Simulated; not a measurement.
# Magnetic state of FeO from several starts, part 2 of 2

Does FeO prefer parallel or opposed moments?

Plane-wave spin-polarised DFT; first run at PBEsol with U = 4.5 eV on Fe d; each input names its own settings.

So far, largest site moment (μB): step 2 (start 1: ferro ++) 3.42; step 3 (order 2, typed as antiferro +−) 3.38.

In doubt: warnings of the run leave room for a lower electronic state (step 7), so energies may not be the lowest and differences between runs may mislead.

### 4. Order 3, typed as antiferro q=(1/2,1/2,1/2) +−+−

Level of this step: PBEsol with U = 4.5 eV on Fe d; plane-wave spin-polarised DFT, collinear, default PAW files, self-consistent single point.

Wavevectors q are in fractions of the reciprocal vectors of the first cell as typed.

To compare like with like, the orbital state of the lowest run so far is carried over.

The cell is doubled to 8 atoms to hold this order.

File input.yaml:

```yaml
crystal:
  lattice:
    - [5.2563325066, -3.2042070028, 0.0]
    - [5.2563325066, 0.0, 0.0]
    - [1.2783367268, -1.6021035014, 5.080058609]
  atoms:
    - { symbol: Fe, position: [0.75, 0.5, 0.5], spin: 4.0 }
    - { symbol: Fe, position: [0.25, 0.5, 0.5], spin: -4.0 }
    - { symbol: Fe, position: [0.0, 0.0, 0.0], spin: 4.0 }
    - { symbol: Fe, position: [0.5, 0.0, 0.0], spin: -4.0 }
    - { symbol: O, position: [0.875, 0.75, 0.25] }
    - { symbol: O, position: [0.375, 0.75, 0.25] }
    - { symbol: O, position: [0.625, 0.25, 0.75] }
    - { symbol: O, position: [0.125, 0.25, 0.75] }
magnetization:
  spin_polarized: true
kpoints:
  mp_grid: { grid: [8, 8, 8] }
hamiltonian:
  xc: pbesol
  hubbard:
    occupation_matrices:
      a0_more:
        matrix:
          - [0.9975, -0.0004, 0.0, 0.0, 0.0]
          - [-0.0004, 0.9931, 0.0, -0.0032, 0.0]
          - [0.0, 0.0, 0.9962, 0.0, 0.0014]
          - [0.0, -0.0032, 0.0, 0.9957, 0.0]
          - [0.0, 0.0, 0.0014, 0.0, 0.9961]
      a0_less:
        matrix:
          - [0.3517, -0.2535, 0.0, 0.3678, 0.0]
          - [-0.2535, 0.3235, 0.0, -0.2563, 0.0]
          - [0.0, 0.0, 0.0634, 0.0, -0.0216]
          - [0.3678, -0.2563, 0.0, 0.495, 0.0]
          - [0.0, 0.0, -0.0216, 0.0, 0.0585]
      a1_more:
        matrix:
          - [0.9975, -0.0004, 0.0, 0.0, 0.0]
          - [-0.0004, 0.9931, 0.0, -0.0032, 0.0]
          - [0.0, 0.0, 0.9962, 0.0, 0.0014]
          - [0.0, -0.0032, 0.0, 0.9957, 0.0]
          - [0.0, 0.0, 0.0014, 0.0, 0.9961]
      a1_less:
        matrix:
          - [0.3517, -0.2535, 0.0, 0.3678, 0.0]
          - [-0.2535, 0.3235, 0.0, -0.2563, 0.0]
          - [0.0, 0.0, 0.0634, 0.0, -0.0216]
          - [0.3678, -0.2563, 0.0, 0.495, 0.0]
          - [0.0, 0.0, -0.0216, 0.0, 0.0585]
    sites:
      - { site: 0, l: d, u_eff: 4.5, starting_ns: [{ spin: up, occupation_matrix: a0_more }, { spin: down, occupation_matrix: a0_less }] }
      - { site: 1, l: d, u_eff: 4.5, starting_ns: [{ spin: up, occupation_matrix: a0_less }, { spin: down, occupation_matrix: a0_more }] }
      - { site: 2, l: d, u_eff: 4.5, starting_ns: [{ spin: up, occupation_matrix: a1_more }, { spin: down, occupation_matrix: a1_less }] }
      - { site: 3, l: d, u_eff: 4.5, starting_ns: [{ spin: up, occupation_matrix: a1_less }, { spin: down, occupation_matrix: a1_more }] }
scf:
  occupations: { method: fermi_dirac, width: 0.1 }
  lower_state_search: "off"
checkpoint:
  write: ground.run
  compress: false
  write_wavefunctions: false
  write_every: 100000
```

Launch:

```console
$ dft run input.yaml --threads 2 --pin off --max-ram 5120MiB --backend cpu --events-out ev --progress --plain --runs-dir out
```

Numbers of over 12 decimals in the logs are rounded to 6 here.

The log of the run:

```text
[...]
Crystal: 8 atoms, lattice volume = 85.560 Å³
Basis set: ecut = 420 eV, 1687 PW (Γ)
Bands: 63, of which v1, the nominal top of the filled ones, is band 44 counted from 1 (43 counted from 0)
Symmetry: 4 space group operations
[...]
k-points: 150 of 512
[...]
Starting moments: Σ|m| = 16 μB on 4 of 8 sites
[...]
Free energy (F): -20030.077909 eV
[...]
Internal energy: -20030.077867 eV  (E = F + TS)
E sigma→0 (E₀):  -20030.077888 eV
Entropy (-TS):   -0.000043 eV (-0.005 meV/atom)
Fermi energy:    12.765965 eV
[...]
--- Specified on-site occupations, and those of the state reported ---
  electrons in the specified blocks: 25.0828 specified, 25.0423 found
[...]
Occupation matrices written to <dir>
[key lines of the parts left out:]
SCF converged after 32 iterations
Magnetization: -0.0000 μB (44.0000 up, 44.0000 down)
```

Elapsed: 2.4 min, on 2 threads of Arm Neoverse V2, shared host; peak memory 1.4 GiB; 4.9 min of CPU time.

Site moment by atom:

```tsv
atom	site moment (μB)
Fe1	3.39
Fe2	-3.39
Fe3	3.39
Fe4	-3.39
O5	-0.02
O6	0.02
O7	0.00
O8	0.00
```

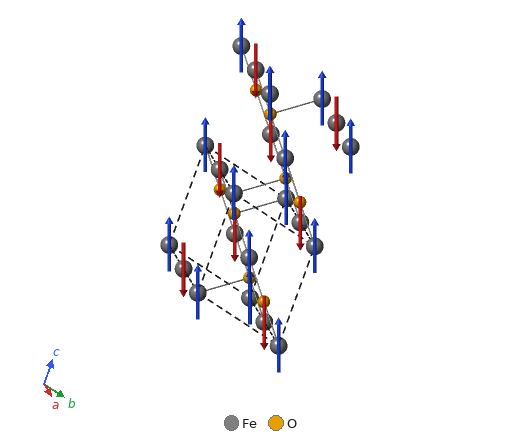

Site moment as arrows, the longest 3.39 μB. Up and down stand for the sign. Arrows give size and sign along the axis of quantisation, drawn up and down the page. The two directions have two colours. Bonds to atoms that aren't drawn are left out. 1×1×2 cells are drawn. Some periodic images of atoms are drawn too.

The run ends antiferromagnetic, with moments up to 3.39 μB, 23.1 meV an atom below the first run in free energy.

### 5. Run 4 (antiferro q=(0,1/2,1/2) +−−+)

The shells start from the occupation matrices of the lowest run so far, in the hope that the orders share one orbital state.

The cell is doubled to 8 atoms to hold this order.

This run holds the same structure in another cell (a 6.156 → 3.078 Å, b 5.256 → 6.156 Å, α 76.5 → 69.4°, β 69.4 → 87.3°, γ 31.4 → 62.7°).

Edit input.yaml of step 4 so:

```diff
@@ -2,14 +2,14 @@
   lattice:
-    - [5.2563325066, -3.2042070028, 0.0]
-    - [5.2563325066, 0.0, 0.0]
-    - [1.2783367268, -1.6021035014, 5.080058609]
+    - [2.6281662533, -1.6021035014, 0.0]
+    - [5.2563325066, 3.2042070028, 0.0]
+    - [1.2783367268, 1.6021035014, 5.080058609]
   atoms:
-    - { symbol: Fe, position: [0.75, 0.5, 0.5], spin: 4.0 }
-    - { symbol: Fe, position: [0.25, 0.5, 0.5], spin: -4.0 }
-    - { symbol: Fe, position: [0.0, 0.0, 0.0], spin: 4.0 }
-    - { symbol: Fe, position: [0.5, 0.0, 0.0], spin: -4.0 }
-    - { symbol: O, position: [0.875, 0.75, 0.25] }
-    - { symbol: O, position: [0.375, 0.75, 0.25] }
-    - { symbol: O, position: [0.625, 0.25, 0.75] }
-    - { symbol: O, position: [0.125, 0.25, 0.75] }
+    - { symbol: Fe, position: [0.5, 0.0, 0.5], spin: 4.0 }
+    - { symbol: Fe, position: [0.5, 0.5, 0.5], spin: -4.0 }
+    - { symbol: Fe, position: [0.0, 0.0, 0.0], spin: -4.0 }
+    - { symbol: Fe, position: [0.0, 0.5, 0.0], spin: 4.0 }
+    - { symbol: O, position: [0.75, 0.25, 0.25] }
+    - { symbol: O, position: [0.75, 0.75, 0.25] }
+    - { symbol: O, position: [0.25, 0.75, 0.75] }
+    - { symbol: O, position: [0.25, 0.25, 0.75] }
 magnetization:
@@ -53,4 +53,4 @@
       - { site: 1, l: d, u_eff: 4.5, starting_ns: [{ spin: up, occupation_matrix: a0_less }, { spin: down, occupation_matrix: a0_more }] }
-      - { site: 2, l: d, u_eff: 4.5, starting_ns: [{ spin: up, occupation_matrix: a1_more }, { spin: down, occupation_matrix: a1_less }] }
-      - { site: 3, l: d, u_eff: 4.5, starting_ns: [{ spin: up, occupation_matrix: a1_less }, { spin: down, occupation_matrix: a1_more }] }
+      - { site: 2, l: d, u_eff: 4.5, starting_ns: [{ spin: up, occupation_matrix: a1_less }, { spin: down, occupation_matrix: a1_more }] }
+      - { site: 3, l: d, u_eff: 4.5, starting_ns: [{ spin: up, occupation_matrix: a1_more }, { spin: down, occupation_matrix: a1_less }] }
 scf:
```

The log of the run:

```text
Warning: crystal.symmetry: narrowed to the stabiliser of the occupation matrices — unitary ops 8 → 4, anti-unitary 8 → 4; lowered by the specified shells (site 0, l: d), (site 1, l: d), (site 2, l: d), (site 3, l: d); largest admitted image defect 4.4e-16, smallest excluded 3.0e-2 — at a splitting's scale: the group the occupation matrices' own texture admits
[...]
SCF iter  38: F=—  HF=-20029.928728 eV  |F-HF|=—  |Δ(HF+E_count)|=   2.57e-6  Δρ=1.54e-5 (↑1.53e-5 ↓1.54e-5)  dr2=9.82e-8  dr2_m=9.14e-8  M=0.000 μB ∫|m|=15.552 μB  β_m=1.00  ethr=1.14e-10  ⟨swp⟩=1.5  Hψ=105198  notcnv=0
SCF iter  39: F=—  HF=-20029.928727 eV  |F-HF|=—  |Δ(HF+E_count)|=   1.35e-6  Δρ=1.37e-5 (↑1.37e-5 ↓1.35e-5)  dr2=7.95e-8  dr2_m=7.10e-8  M=0.000 μB ∫|m|=15.552 μB  β_m=1.00  ethr=1.12e-10  ⟨swp⟩=3.1  Hψ=80837  notcnv=0
Error: SIGTERM received: cancelled by the caller after 39 completed SCF iterations
```

The job ended after 4.8 min (2 threads; peak memory 2.2 GiB).

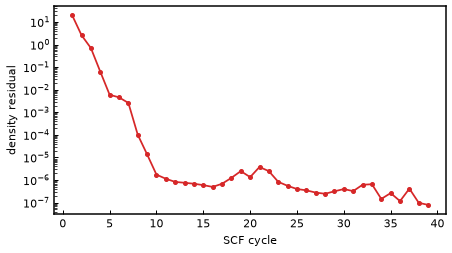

Residual by cycle in this run.

The run was cut off at its time limit.

After 39 cycles the residual stands at 8.0e-8.

The program's message: “Error: SIGTERM received: cancelled by the caller after 39 completed SCF iterations”

### 6. Start 5: antiferro q=(0,1/2,0) +−+−

To compare like with like, the orbital state of the lowest run so far is carried over.

The cell is doubled to 8 atoms to hold this order.

This run holds the same structure in another cell (a 6.156 → 3.078 Å, b 5.256 → 6.156 Å, c 5.478 → 5.256 Å, α 76.5 → 102.7°, β 69.4 → 102.7°, γ 31.4 → 62.7°).

Edit input.yaml of step 5 so:

```diff
@@ -4,12 +4,12 @@
     - [5.2563325066, 3.2042070028, 0.0]
-    - [1.2783367268, 1.6021035014, 5.080058609]
+    - [-1.3498295265, 0.0, 5.080058609]
   atoms:
-    - { symbol: Fe, position: [0.5, 0.0, 0.5], spin: 4.0 }
-    - { symbol: Fe, position: [0.5, 0.5, 0.5], spin: -4.0 }
-    - { symbol: Fe, position: [0.0, 0.0, 0.0], spin: -4.0 }
-    - { symbol: Fe, position: [0.0, 0.5, 0.0], spin: 4.0 }
-    - { symbol: O, position: [0.75, 0.25, 0.25] }
-    - { symbol: O, position: [0.75, 0.75, 0.25] }
-    - { symbol: O, position: [0.25, 0.75, 0.75] }
-    - { symbol: O, position: [0.25, 0.25, 0.75] }
+    - { symbol: Fe, position: [0.5, 0.25, 0.5], spin: 4.0 }
+    - { symbol: Fe, position: [0.5, 0.75, 0.5], spin: -4.0 }
+    - { symbol: Fe, position: [0.0, 0.0, 0.0], spin: 4.0 }
+    - { symbol: Fe, position: [0.0, 0.5, 0.0], spin: -4.0 }
+    - { symbol: O, position: [0.75, 0.375, 0.25] }
+    - { symbol: O, position: [0.75, 0.875, 0.25] }
+    - { symbol: O, position: [0.25, 0.125, 0.75] }
+    - { symbol: O, position: [0.25, 0.625, 0.75] }
 magnetization:
@@ -17,3 +17,3 @@
 kpoints:
-  mp_grid: { grid: [8, 8, 8] }
+  mp_grid: { grid: [8, 4, 6] }
 hamiltonian:
@@ -53,4 +53,4 @@
       - { site: 1, l: d, u_eff: 4.5, starting_ns: [{ spin: up, occupation_matrix: a0_less }, { spin: down, occupation_matrix: a0_more }] }
-      - { site: 2, l: d, u_eff: 4.5, starting_ns: [{ spin: up, occupation_matrix: a1_less }, { spin: down, occupation_matrix: a1_more }] }
-      - { site: 3, l: d, u_eff: 4.5, starting_ns: [{ spin: up, occupation_matrix: a1_more }, { spin: down, occupation_matrix: a1_less }] }
+      - { site: 2, l: d, u_eff: 4.5, starting_ns: [{ spin: up, occupation_matrix: a1_more }, { spin: down, occupation_matrix: a1_less }] }
+      - { site: 3, l: d, u_eff: 4.5, starting_ns: [{ spin: up, occupation_matrix: a1_less }, { spin: down, occupation_matrix: a1_more }] }
 scf:
```

The log of the run:

```text
Fe: projections on atomic orbitals take those of the free atom [Ne] 3s2 3p6 3d6 4s2, of charge +0.00 (hamiltonian.pseudopotentials.projection_atoms); the dataset's partial waves leave at most 1.1e-6 of an orbital's norm unspanned inside its sphere
O: projections on atomic orbitals take those of the free atom [He] 2s2 2p4, of charge +0.00 (hamiltonian.pseudopotentials.projection_atoms); the dataset's partial waves leave at most 1.9e-8 of an orbital's norm unspanned inside its sphere
Engine: dft, aarch64-unknown-linux-gnu
Pseudopotentials: kind: paw
[...]
iteration 38: the SCF's residuals had fallen too slowly under its mixing. It goes on by minimising its free energy, and can end on another state than longer mixing would; under `scf.algorithm: density_mixing` no SCF does so, but by `scf.convergence.dm_fallback`
SCF iter  39: F=—  HF=-20030.053411 eV  |F-HF|=—  |Δ(HF+E_count)|=   1.44e-5  Δρ=2.45e-5 (↑2.45e-5 ↓2.45e-5)  dr2=4.81e-7  dr2_m=1.53e-7  M=-0.000 μB ∫|m|=15.260 μB  ethr=6.01e-11  ⟨swp⟩=6.2  Hψ=83437  notcnv=0
SCF iter  40: F=—  HF=-20030.053536 eV  |F-HF|=—  |Δ(HF+E_count)|=   1.25e-4  Δρ=3.30e-5 (↑3.14e-5 ↓3.30e-5)  dr2=1.24e-6  dr2_m=1.64e-7  M=0.000 μB ∫|m|=15.259 μB  ethr=6.01e-11  ⟨swp⟩=4.2  Hψ=59998  notcnv=0
```

Wall time 4.9 min (2 threads); peak memory 3.1 GiB.

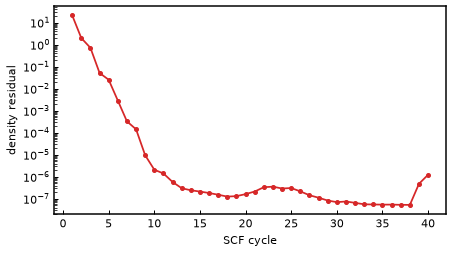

Residual by cycle in this run.

The run was cut off at its time limit.

After 40 cycles the residual stands at 1.2e-6.

### 7. Order 6, typed as ferro ++

A self-consistent run from these starting moments shows which magnetic state they lead to.

An open shell under U can end in several orbital states, so this order is run again from the occupation matrices of the lowest run so far.

File input.yaml:

```yaml
crystal:
  lattice:
    - [2.6281662533, -1.6021035014, 0.0]
    - [2.6281662533, 1.6021035014, 0.0]
    - [-1.3498295265, 0.0, 5.080058609]
  atoms:
    - { symbol: Fe, position: [0.5, 0.5, 0.5], spin: 4.0 }
    - { symbol: Fe, position: [0.0, 0.0, 0.0], spin: 4.0 }
    - { symbol: O, position: [0.75, 0.75, 0.25] }
    - { symbol: O, position: [0.25, 0.25, 0.75] }
magnetization:
  spin_polarized: true
kpoints:
  mp_grid: { grid: [8, 8, 6] }
hamiltonian:
  xc: pbesol
  hubbard:
    occupation_matrices:
      a0_more:
        matrix:
          - [0.9975, -0.0004, 0.0, 0.0, 0.0]
          - [-0.0004, 0.9931, 0.0, -0.0032, 0.0]
          - [0.0, 0.0, 0.9962, 0.0, 0.0014]
          - [0.0, -0.0032, 0.0, 0.9957, 0.0]
          - [0.0, 0.0, 0.0014, 0.0, 0.9961]
      a0_less:
        matrix:
          - [0.3517, -0.2535, 0.0, 0.3678, 0.0]
          - [-0.2535, 0.3235, 0.0, -0.2563, 0.0]
          - [0.0, 0.0, 0.0634, 0.0, -0.0216]
          - [0.3678, -0.2563, 0.0, 0.495, 0.0]
          - [0.0, 0.0, -0.0216, 0.0, 0.0585]
      a1_more:
        matrix:
          - [0.9975, -0.0004, 0.0, 0.0, 0.0]
          - [-0.0004, 0.9931, 0.0, -0.0032, 0.0]
          - [0.0, 0.0, 0.9962, 0.0, 0.0014]
          - [0.0, -0.0032, 0.0, 0.9957, 0.0]
          - [0.0, 0.0, 0.0014, 0.0, 0.9961]
      a1_less:
        matrix:
          - [0.3517, -0.2535, 0.0, 0.3678, 0.0]
          - [-0.2535, 0.3235, 0.0, -0.2563, 0.0]
          - [0.0, 0.0, 0.0634, 0.0, -0.0216]
          - [0.3678, -0.2563, 0.0, 0.495, 0.0]
          - [0.0, 0.0, -0.0216, 0.0, 0.0585]
    sites:
      - { site: 0, l: d, u_eff: 4.5, starting_ns: [{ spin: up, occupation_matrix: a0_more }, { spin: down, occupation_matrix: a0_less }] }
      - { site: 1, l: d, u_eff: 4.5, starting_ns: [{ spin: up, occupation_matrix: a1_more }, { spin: down, occupation_matrix: a1_less }] }
scf:
  occupations: { method: fermi_dirac, width: 0.1 }
  lower_state_search: "off"
checkpoint:
  write: ground.run
  compress: false
  write_wavefunctions: false
  write_every: 100000
```

The log of the run:

```text
[...]
Crystal: 4 atoms, lattice volume = 42.780 Å³
Basis set: ecut = 420 eV, 837 PW (Γ)
Bands: 32, of which v1, the nominal top of the filled ones, is band 22 counted from 1 (21 counted from 0)
Symmetry: 8 space group operations
[...]
k-points: 114 of 384
[...]
Starting moments: Σ|m| = 8 μB on 2 of 4 sites
[...]
Free energy (F): -10014.937941 eV
[...]
Internal energy: -10014.937640 eV  (E = F + TS)
E sigma→0 (E₀):  -10014.937791 eV
Entropy (-TS):   -0.000301 eV (-0.075 meV/atom)
Fermi energy:    12.754511 eV
[...]
--- Specified on-site occupations, and those of the state reported ---
  electrons in the specified blocks: 12.5414 specified, 12.5050 found
[...]
Occupation matrices written to <dir>
[key lines of the parts left out:]
SCF converged after 23 iterations
Magnetization: 8.0000 μB (26.0000 up, 18.0000 down)
```

Run time: 16 s. Hardware: 2 threads; peak memory 0.5 GiB; 31 s of CPU time.

The run ends ferromagnetic, with moments up to 3.42 μB, 2.11 meV an atom above the first run in free energy.

It lies 2.11 meV an atom above the earlier run of this order.

### 8. The states side by side

Lowest of the starts tried; no proof of the ground state. Ranking, by row:

```tsv
typed order	final state	order kept	energy over the lowest (meV an atom)	energy (meV a magnetic atom)	largest moment (μB)	net moment (μB a cell)	atoms
antiferro +-	antiferromagnetic	yes	0	0	3.381	0	4
antiferro q=(1/2,1/2,1/2) +-+-	antiferromagnetic	yes	9.627	19.25	3.395	0	8
ferro ++	ferromagnetic	yes	32.77	65.55	3.425	8	4
```

### 9. Against a Heisenberg model

Couplings from a run on the lowest state (constrained moments), the nearest shells, then any above a tenth of the largest J:

```tsv
pair	distance (Å)	mean J (meV)	range within the shell (meV)
Fe–Fe	3.08	-1.77	0.18
Fe–Fe	3.20	-0.0386	0.21
Fe–Fe	4.17	-4.74	0
Fe–Fe	4.53	-3.74	0
Fe–Fe	5.26	-0.0204	0.0083
Fe–Fe	5.48	-0.00718	0
Fe–Fe	6.16	-0.0888	0.0078
Fe–Fe	6.41	-0.108	0
```

With E = −Σ J e·e over ordered pairs, summed pair by pair out to 9.97 Å, the orders cost (meV a magnetic atom):

```tsv
typed order	self-consistent	from the couplings
antiferro +-	0.0	0.0
antiferro q=(1/2,1/2,1/2) +-+-	19.3	18.6
ferro ++	65.5	66.0
```

### 10. Results

```json
{"lowest state found": "antiferromagnetic (typed antiferro +−)", "largest site moment in that state": "3.38 μB", "net moment a cell in that state": "0 μB", "next state": "antiferromagnetic, 19.3 meV a magnetic atom higher"}
```

Of the runs that finished, the antiferromagnetic state from the start «antiferro +−» lies lowest, with moments up to 3.38 μB, 19 meV a magnetic atom below the next, another antiferromagnetic state. The moments on Fe change by no more than 2 % between the orders, so they keep their size. The couplings rank the orders as the self-consistent runs do; the largest miss is 0.664 meV, on an order at 19.3 meV. Not in the ranking, since the run did not finish: «antiferro q=(0,1/2,1/2) +−−+» and «antiferro q=(0,1/2,0) +−+−».

Caveats: The k meshes of the cells are not all equivalent, which blurs small differences. Only 3 distinct end states were reached, which is no proof of the ground state: further patterns and wavevectors are not in the ranking. The cell is a computed entry of a database, at its computed volume; whether it is the phase that this substance takes at low temperature was not checked, so the results belong to this structure alone. The program's own search for lower states was off in the run that this rests on.

[Logs and program files are shortened in this print: banners, set-up blocks, solver, clock and traceback lines can be left out without a mark of their own.]

[Logs are printed without paths, hosts, clocks, repeated set-up lines and the standing remarks that a program may print on its own settings, such as how far it seeks lower states.]

[Hosts, paths, dates, database ids (printed as entryN), source tags and the programs' standing remarks are cut or masked in the printed files.]

[Where a cell is said to come from a database of computed structures, the database is the Materials Project.]
